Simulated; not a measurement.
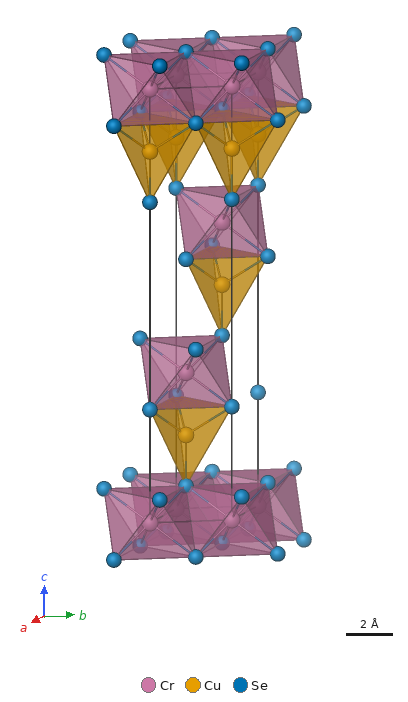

*The input geometry (polyhedral view of the cell 3 times as large as that of the calculation, set on its symmetry axes, seen slightly off an axis; polyhedra are completed across the faces of the cell).*

**CrCuSe$_{2}$: single-point calculation**

The run: single-point calculation of CrCuSe$_{2}$ (R3m, 4 atoms in the cell). Method and program: DFT, LDA, PAW with the program's default frozen-core files, scalar-relativistic, spin-polarised.

The structure derives from an entry of the Crystallography Open Database. It belongs to a series of runs on one base structure; here: collinear moments, PAW files. Figures and captions count atoms from 1; the log counts them from 0 in places.

**Output**
```
basis.fft_grid_basis auto: the FFT boxes are laid along the combinations [[1, 0, -1], [0, 1, -1], [0, 0, 1]] of the cell's own vectors, 3.676, 3.676 and 6.797 Å long. The dense box has 25×25×48 points. Along the cell's own vectors, as sized, it would have 48×48×48, 3.69 times as many. Of the 6 symmetry operations that the crystal satisfies within crystal.symmetry.tolerance (time reversal apart; of a slab, those that keep its plane) the dense box along the cell's own vectors carries 6, and the one as laid loses 4 of those. basis.fft_grid_basis: typed keeps the cell's own vectors: state it where this run's energies or levels are differenced outside the engine with another run's, or held beside a run that keeps those vectors.
Engine: dft, x86_64-unknown-linux-gnu
Pseudopotentials: kind: paw
Pseudopotential: Cr, paw, valence charge 14, recommended cutoff 420 eV (normal), Cr.paw
Pseudopotential: Cu, paw, valence charge 19, recommended cutoff 420 eV (normal), Cu.paw
Pseudopotential: Se, paw, valence charge 16, recommended cutoff 420 eV (normal), Se.paw
Functional definition: SPW92
  exchange = slater_x
  correlation = pw_c
Crystal: 4 atoms, lattice volume = 75.560 Å³
Basis set: ecut = 420 eV, 1479 PW (Γ), FFT grids on a1−a3, a2−a3, a3
Bands: 41, of which v1, the nominal top of the filled ones, is band 33 counted from 1 (32 counted from 0)
Symmetry: 6 space group operations
Space group: R3m (ITA 160), of the structure as read, at distance tolerance 4.2e-5 Å
Magnetic group: BNS 160.65 (UNI 1295), of the structure as read, at distance tolerance 4.2e-5 Å
k-points: 44 of 343 (time reversal used)
Non-local potential: Cr, projectors of the file, l = 0: 3, l = 1: 2, l = 2: 3, l = 3: 1
Non-local potential: Cu, projectors of the file, l = 0: 3, l = 1: 2, l = 2: 3, l = 3: 1
Non-local potential: Se, projectors of the file, l = 0: 2, l = 1: 2, l = 2: 3, l = 3: 1
PAW form: soft (Blöchl's): semilocal exchange-correlation on the pseudo side does not see the compensation charge
PAW frozen core: Cr, regenerated for the run's functional, and the local potential with it (the file was generated under x = pbe(κ = 0.804, μ = 0.2195149727645171), c = pbe(β = 0.06672455060314922))
PAW frozen core: Cu, regenerated for the run's functional, and the local potential with it (the file was generated under x = pbe(κ = 0.804, μ = 0.2195149727645171), c = pbe(β = 0.06672455060314922))
PAW frozen core: Se, regenerated for the run's functional, and the local potential with it (the file was generated under x = pbe(κ = 0.804, μ = 0.2195149727645171), c = pbe(β = 0.06672455060314922))
PAW one-centre angular grid: Cr, 590 points (default); XC on 64 Gauss nodes
PAW one-centre angular grid: Cu, 590 points (default); XC on 64 Gauss nodes
PAW one-centre angular grid: Se, 590 points (default); XC on 64 Gauss nodes
Initial density: superposition of atomic densities (chi_scale 0.1, normalization cell, long waves kept (reshape's long-wave potential 0.10 eV rms))
Starting moments: Σ|m| = 3 μB on 1 of 4 sites
Initial wavefunctions: pseudopotential atomic-orbital guess
Functional: x = slater, c = lda
SCF iter   1: F=—  HF=-20648.289424 eV  |F-HF|=—  |Δ(HF+E_count)|=         —  Δρ=1.23e-1 (↑1.15e-1 ↓1.23e-1)  dr2=6.36e1  dr2_m=1.08e-1  M=2.102 μB ∫|m|=2.336 μB  β_m=0.30  ethr=3.10e-3  ⟨swp⟩=5.5  Hψ=12071  notcnv=0  defer=6
preconditioner: auto → Kerker (q_TF=auto, 2.661 Å⁻¹)  [metal: Δε(μ)=0.011 eV  Ē_g=7.981 eV  σ=0.050 eV  W_gap=0.06  n_scr=28 (ndim 8)  ℏωp=23.0 eV  f_vac=0.043  D(μ)=4.95/eV (n_scr^D=48)]
spin=Collinear: Kerker preconditioning applied to the charge; magnetization (m = ρ↑ − ρ↓) channel mixes plain (no charge-response kernel on spin).
SCF iter   2: F=—  HF=-20649.025570 eV  |F-HF|=—  |Δ(HF+E_count)|=   7.36e-1  Δρ=8.27e-2 (↑8.27e-2 ↓7.25e-2)  dr2=1.24e1  dr2_m=1.17e-1  M=2.750 μB ∫|m|=2.887 μB  β_m=0.30  ethr=3.10e-3  ⟨swp⟩=3.0  Hψ=9279  notcnv=0  defer=170
SCF iter   3: F=—  HF=-20646.443872 eV  |F-HF|=—  |Δ(HF+E_count)|=    2.58e0  Δρ=3.21e-2 (↑2.69e-2 ↓3.21e-2)  dr2=1.67e0  dr2_m=8.72e-2  M=2.883 μB ∫|m|=3.070 μB  β_m=0.30  ethr=3.10e-3  ⟨swp⟩=2.3  Hψ=7762  notcnv=0  defer=204
SCF iter   4: F=—  HF=-20646.792606 eV  |F-HF|=—  |Δ(HF+E_count)|=   3.49e-1  Δρ=6.27e-2 (↑6.27e-2 ↓4.60e-2)  dr2=1.08e1  dr2_m=9.48e-2  M=2.676 μB ∫|m|=3.025 μB  β_m=0.30  ethr=2.56e-3  ⟨swp⟩=2.8  Hψ=7892  notcnv=0  defer=190
SCF iter   5: F=—  HF=-20646.146440 eV  |F-HF|=—  |Δ(HF+E_count)|=   6.46e-1  Δρ=1.90e-2 (↑1.30e-2 ↓1.90e-2)  dr2=4.23e-1  dr2_m=8.46e-2  M=2.947 μB ∫|m|=3.175 μB  β_m=0.30  ethr=2.56e-3  ⟨swp⟩=2.2  Hψ=5698  notcnv=0  defer=177
SCF iter   6: F=—  HF=-20646.126879 eV  |F-HF|=—  |Δ(HF+E_count)|=   1.96e-2  Δρ=1.09e-2 (↑1.09e-2 ↓9.23e-3)  dr2=3.45e-2  dr2_m=6.55e-2  M=2.957 μB ∫|m|=3.212 μB  β_m=0.30  ethr=6.50e-4  ⟨swp⟩=2.0  Hψ=5348  notcnv=0  defer=205
Mixer restart at iter 6: flushing history
spin-set hold released at iteration 6 (the charge has settled, or the pull on large starting moments outlasts its swing): the magnetisation degrees of freedom join the quasi-Newton model from the next iteration; the mixer history was flushed
SCF iter   7: F=—  HF=-20646.132336 eV  |F-HF|=—  |Δ(HF+E_count)|=   5.46e-3  Δρ=8.00e-3 (↑7.43e-3 ↓8.00e-3)  dr2=3.44e-2  dr2_m=3.54e-2  M=2.969 μB ∫|m|=3.232 μB  β_m=0.64  ethr=5.31e-5  ⟨swp⟩=2.1  Hψ=4620  notcnv=0  defer=205
SCF iter   8: F=—  HF=-20646.167107 eV  |F-HF|=—  |Δ(HF+E_count)|=   3.48e-2  Δρ=1.21e-2 (↑1.21e-2 ↓7.81e-3)  dr2=2.73e-1  dr2_m=7.67e-3  M=2.982 μB ∫|m|=3.293 μB  β_m=0.36  ethr=5.29e-5  ⟨swp⟩=2.0  Hψ=6806  notcnv=0  defer=205  recentre
SCF iter   9: F=—  HF=-20646.137816 eV  |F-HF|=—  |Δ(HF+E_count)|=   2.93e-2  Δρ=2.57e-3 (↑2.57e-3 ↓1.74e-3)  dr2=8.75e-3  dr2_m=2.62e-3  M=2.987 μB ∫|m|=3.285 μB  β_m=0.70  ethr=5.29e-5  ⟨swp⟩=2.0  Hψ=7708  notcnv=0  defer=190
SCF iter  10: F=—  HF=-20646.138338 eV  |F-HF|=—  |Δ(HF+E_count)|=   5.22e-4  Δρ=1.76e-3 (↑1.76e-3 ↓1.53e-3)  dr2=6.80e-3  dr2_m=1.97e-5  M=2.991 μB ∫|m|=3.307 μB  β_m=0.55  ethr=1.35e-5  ⟨swp⟩=2.0  Hψ=4816  notcnv=0  defer=190
SCF iter  11: F=—  HF=-20646.137474 eV  |F-HF|=—  |Δ(HF+E_count)|=   8.64e-4  Δρ=5.80e-4 (↑5.80e-4 ↓2.64e-4)  dr2=1.67e-3  dr2_m=3.47e-5  M=2.992 μB ∫|m|=3.309 μB  β_m=0.56  ethr=1.05e-5  ⟨swp⟩=2.0  Hψ=4554  notcnv=0  defer=190
SCF iter  12: F=—  HF=-20646.137228 eV  |F-HF|=—  |Δ(HF+E_count)|=   2.46e-4  Δρ=2.47e-4 (↑2.47e-4 ↓1.38e-4)  dr2=2.04e-4  dr2_m=5.58e-6  M=2.992 μB ∫|m|=3.311 μB  β_m=0.78  ethr=2.56e-6  ⟨swp⟩=1.3  Hψ=3467  notcnv=0  defer=190
SCF iter  13: F=—  HF=-20646.137260 eV  |F-HF|=—  |Δ(HF+E_count)|=   3.22e-5  Δρ=1.63e-4 (↑1.61e-4 ↓1.63e-4)  dr2=8.07e-5  dr2_m=1.06e-6  M=2.992 μB ∫|m|=3.311 μB  β_m=0.89  ethr=3.14e-7  ⟨swp⟩=2.0  Hψ=4452  notcnv=0  defer=190
SCF iter  14: F=—  HF=-20646.137243 eV  |F-HF|=—  |Δ(HF+E_count)|=   1.69e-5  Δρ=2.42e-5 (↑2.42e-5 ↓2.04e-5)  dr2=2.54e-6  dr2_m=9.00e-8  M=2.992 μB ∫|m|=3.311 μB  β_m=0.85  ethr=1.24e-7  ⟨swp⟩=2.0  Hψ=4289  notcnv=0  defer=190
SCF iter  15: F=—  HF=-20646.137243 eV  |F-HF|=—  |Δ(HF+E_count)|=   2.47e-7  Δρ=1.51e-5 (↑1.15e-5 ↓1.51e-5)  dr2=6.27e-7  dr2_m=1.41e-8  M=2.992 μB ∫|m|=3.311 μB  β_m=0.87  ethr=3.91e-9  ⟨swp⟩=2.0  Hψ=5839  notcnv=0  defer=190
SCF iter  16: F=—  HF=-20646.137243 eV  |F-HF|=—  |Δ(HF+E_count)|=   5.46e-8  Δρ=2.15e-5 (↑2.15e-5 ↓1.73e-5)  dr2=1.30e-6  dr2_m=8.89e-9  M=2.992 μB ∫|m|=3.311 μB  β_m=0.72  ethr=9.65e-10  ⟨swp⟩=2.0  Hψ=5840  notcnv=0  defer=190
SCF iter  17: F=—  HF=-20646.137243 eV  |F-HF|=—  |Δ(HF+E_count)|=   1.51e-7  Δρ=1.18e-5 (↑1.18e-5 ↓7.38e-6)  dr2=3.40e-7  dr2_m=6.63e-9  M=2.992 μB ∫|m|=3.311 μB  β_m=0.69  ethr=9.65e-10  ⟨swp⟩=2.0  Hψ=5404  notcnv=0  defer=190
iter 18 met the thresholds in force, and the SCF goes on: an eigenvalue changes by 1.12 meV, over its tolerance of 0.50 meV (output.eigenvalues, Limitations)
SCF iter  18: F=-20646.137243 eV  HF=-20646.137243 eV  |F-HF|=4.41e-8  |Δ(HF+E_count)|=   3.66e-8  Δρ=3.77e-6 (↑3.77e-6 ↓3.41e-6)  dr2=5.52e-8  dr2_m=5.00e-10  M=2.992 μB ∫|m|=3.311 μB  β_m=0.84  ethr=1.54e-10  ⟨swp⟩=8.0  Hψ=13052  notcnv=0
SCF iter  19: F=-20646.137243 eV  HF=-20646.137243 eV  |F-HF|=1.11e-8  |Δ(HF+E_count)|=   8.45e-9  Δρ=1.68e-6 (↑1.68e-6 ↓1.20e-6)  dr2=1.09e-8  dr2_m=7.77e-11  M=2.992 μB ∫|m|=3.311 μB  ethr=8.49e-11  ⟨swp⟩=2.0  Hψ=10159  notcnv=0
SCF 1 converged in 19 iterations: F = -20646.137243 eV  dr2 = 1.09e-8
  greatest PAW one-centre occupation: 1.000 electrons in one spin orbital (limit 2), on the Cr atom at site 0 (counted from 0), in its partial waves of l = 0
```

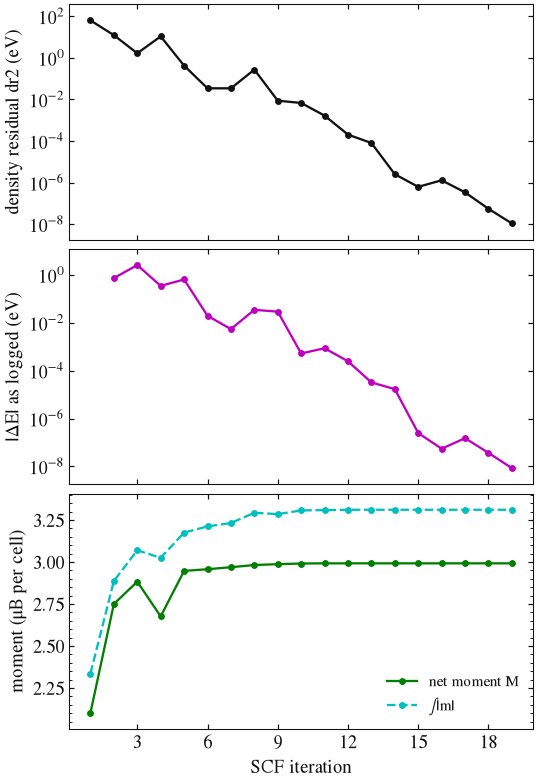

*Convergence of the self-consistent field: density residual dr2, size of the energy change and magnetic moment against the SCF iteration.*

The residual falls unevenly and jumps up by a factor of two or more 3 times on the way down. The net moment goes from 2.1 to 3.0 μB per cell.

```
SCF converged after 19 iterations
an eigenvalue changed by more than its tolerance at an iteration that met the thresholds in force, so the SCF went on 1 time: the last check found none over its tolerance
Magnetization: 2.9920 μB (33.9960 up, 31.0040 down)
Absolute magnetization: 3.3182 μB (∫|ρ↑−ρ↓|, with the PAW one-centre terms)
Spin contamination: 0.1048 ħ² per cell (⟨S²⟩ above its minimum at these occupations)
Per-site moments (μB) at R_I (Å): [(2.7736743986118095, 1.0490319610330265), (0.00017329550457527196, 0.9348446250048265), (-0.0647946860812415, 0.9348446250048265), (-0.02314533570974478, 1.046106693366998)]
Free energy (F): -20646.137243 eV
Harris-Foulkes:  -20646.137243 eV  (|F-HF|=1.11e-8)
Internal energy: -20646.131774 eV  (E = F + TS)
E sigma→0 (E₀):  -20646.134509 eV
Entropy (-TS):   -0.005469 eV (-1.367 meV/atom)
Fermi energy:    10.832244 eV
--- Per-component energies (eV) ---
  E_band       = -1422.678473
  E_kinetic    = 881.582938
  E_local      = -11451.128670  (includes V_loc(G=0)·N_el)
  E_nonlocal   = -687.616674
  E_hartree    = 5302.525814
  E_xc         = -432.446483
  E_vxc        = -487.243242  (∫ρ·V_xc dr)
  E_paw        = -6398.918425  (= ΣΔE_a)
  E_vpaw       = -283.322785  (= ΣTr[D̂ρ^β])
  E_aug_tail   = -0.000674  (compensation charges beyond the density's cutoff)
  E_ewald      = -7865.379111
  E_core_change = 5.249509  (= ΣΔE_core)
  E_smearing   = -0.005469  (= −TS)
  E_closure    = 0.000000  (closes the sum)
  Σ components = -20646.137243   (vs F -20646.137243, Δ=0.00e0)
--- Forces (eV/Å), atoms counted from 1 ---
  atom   1  Cr    -0.00000000    -0.00000000    -0.64752280
  atom   2  Cu    -0.00000000    -0.00000000    -0.64244251
  atom   3  Se     0.00000000     0.00000000     0.81455715
  atom   4  Se     0.00000000     0.00000000     0.47543247
  max |Σ_I F_I| component: 2.43e-5 eV/Å
--- Stress (GPa, compression-positive) ---
       -5.214747      -0.000000      -0.000000
       -0.000000      -5.214747      -0.000000
       -0.000000      -0.000000      -7.178846
  P = ⅓ Tr σ = -5.8694 GPa (-58.694 kbar)
--- Band table (eV; the first three rows and the last of 88) ---
  k-point 0 ↑: bands = ["-100.6141", "-61.4659", "-58.5568", "-58.4050", "-58.4050", "-37.4838", "-37.4838", "-37.4758", "-37.4758", "-37.4675", "-37.0878", "-37.0782", "-37.0782", "-37.0580", "-37.0580", "-33.1724", "-33.1504", "-33.1504", "-3.9697", "-2.5162", "4.1497", "6.9167", "6.9167", "7.1520", "7.8722", "7.8722", "8.3202", "8.3202", "9.2616", "9.2661", "9.2661", "10.3352", "10.7908", "10.7908", "12.4653", "12.4653", "12.7104", "15.2881", "17.5962", "17.5962", "18.2054"]
  k-point 1 ↑: bands = ["-100.6141", "-61.4657", "-58.5568", "-58.4051", "-58.4050", "-37.4837", "-37.4836", "-37.4759", "-37.4759", "-37.4673", "-37.0877", "-37.0783", "-37.0783", "-37.0580", "-37.0578", "-33.1716", "-33.1537", "-33.1511", "-3.7845", "-2.4482", "4.4092", "6.4867", "6.9012", "7.0734", "7.5490", "7.8581", "8.2832", "8.3591", "8.9688", "9.1390", "9.2510", "10.1427", "10.5514", "10.7877", "11.5665", "12.2398", "13.8938", "16.0966", "17.1897", "18.1898", "18.2527"]
  k-point 2 ↑: bands = ["-100.6141", "-61.4653", "-58.5567", "-58.4054", "-58.4051", "-37.4836", "-37.4831", "-37.4760", "-37.4759", "-37.4671", "-37.0875", "-37.0784", "-37.0783", "-37.0579", "-37.0573", "-33.1700", "-33.1611", "-33.1528", "-3.3055", "-2.2964", "5.0563", "5.5113", "6.3986", "6.8240", "7.2218", "7.8159", "8.2505", "8.4536", "8.5546", "9.0883", "9.1099", "9.6649", "10.2011", "10.4772", "11.4238", "11.9916", "14.8600", "15.9532", "16.5053", "17.8630", "19.0348"]
  k-point 43 ↓: bands = ["-100.6177", "-58.6111", "-58.5429", "-58.4167", "-58.4166", "-37.4896", "-37.4894", "-37.4804", "-37.4804", "-37.4723", "-37.1023", "-37.0936", "-37.0936", "-37.0776", "-37.0774", "-30.4445", "-30.3417", "-30.3386", "-3.5565", "-2.7176", "5.5864", "6.1458", "7.1114", "7.3438", "8.0274", "8.2122", "8.3071", "8.8557", "9.0104", "9.4135", "9.7677", "11.6272", "12.0081", "12.5386", "12.9764", "13.7783", "15.8113", "16.3531", "17.4032", "17.7982", "18.6855"]
```

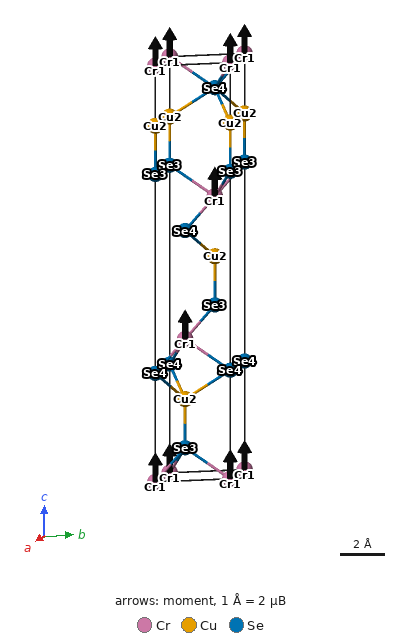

*Magnetic moments of the sites as black arrows (ball-and-stick view of the cell 3 times as large as that of the calculation, set on its symmetry axes, seen slightly off an axis; atoms are numbered from 1 in the order of the input); small moments hardly show. The run is collinear, so the axis drawn is arbitrary.*

Site moments: Cr1 (2.77 μB); Se3 (−0.06 μB). They are counted near the atoms and needn't add up to the moment of the cell.

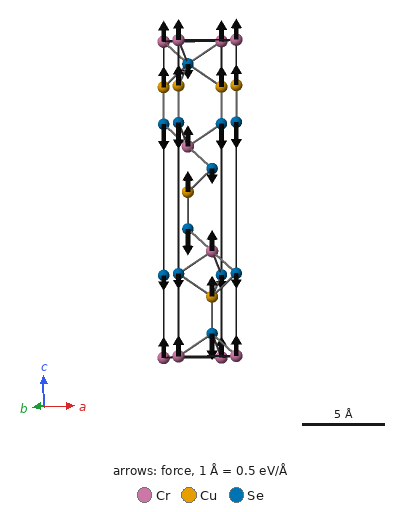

*Forces on the atoms as black arrows (ball-and-stick view of the cell 3 times as large as that of the calculation, set on its symmetry axes, seen at an oblique angle).*

The largest act on Se3 (0.81 eV/Å); Cr1 (0.65 eV/Å); Cu2 (0.64 eV/Å); Se4 (0.48 eV/Å). Atoms are counted from 1 in the order of the input and aren't labelled in the picture. The geometry is not a stationary point of this energy.

This output came from the following input.

**The input**
```yaml
crystal:
  lattice:
    - [1.838, 1.0611697948, 6.4566666667]
    - [-1.838, 1.0611697948, 6.4566666667]
    - [0.0, -2.1223395895, 6.4566666667]
  atoms:
    - { symbol: Cr, position: [0.0, 0.0, 0.0], spin: 3.0 }
    - { symbol: Cu, position: [0.144, 0.144, 0.144] }
    - { symbol: Se, position: [0.261, 0.261, 0.261] }
    - { symbol: Se, position: [0.739, 0.739, 0.739] }
magnetization:
  spin_polarized: true
kpoints:
  mp_grid: { grid: [7, 7, 7] }
scf:
  occupations: { method: fermi_dirac, width: 0.05 }
  lower_state_search: "off"
hamiltonian:
  xc: lda
  pseudopotentials: { kind: paw }
output:
  forces: true
  stress: true
  eigenvalues: true
```

Launch command:
```bash
dft run input.yaml --threads 2 --pin off --max-ram 4096MiB --backend cpu --events-out ev --progress --plain --runs-dir out
```

**Results in brief**

```tsv
quantity	value
outcome	converged
space group (tolerance 0.01 Å)	R3m (160)
electrons treated	65
free energy	−20646.1372 eV
Fermi energy	10.832 eV
net moment of the cell	2.99 μB
integrated absolute moment	3.32 μB
pressure	−5.87 GPa
largest force (length of the vector)	0.815 eV/Å
hardware	2 threads of AMD EPYC (Zen 3), 16 GiB of memory available, shared host
wall time	16 s (CPU time 32 s)
peak memory	0.52 GiB
```

**Remarks**

The cell is under a tension of 5.9 GPa at this level, so it is not at its equilibrium volume.
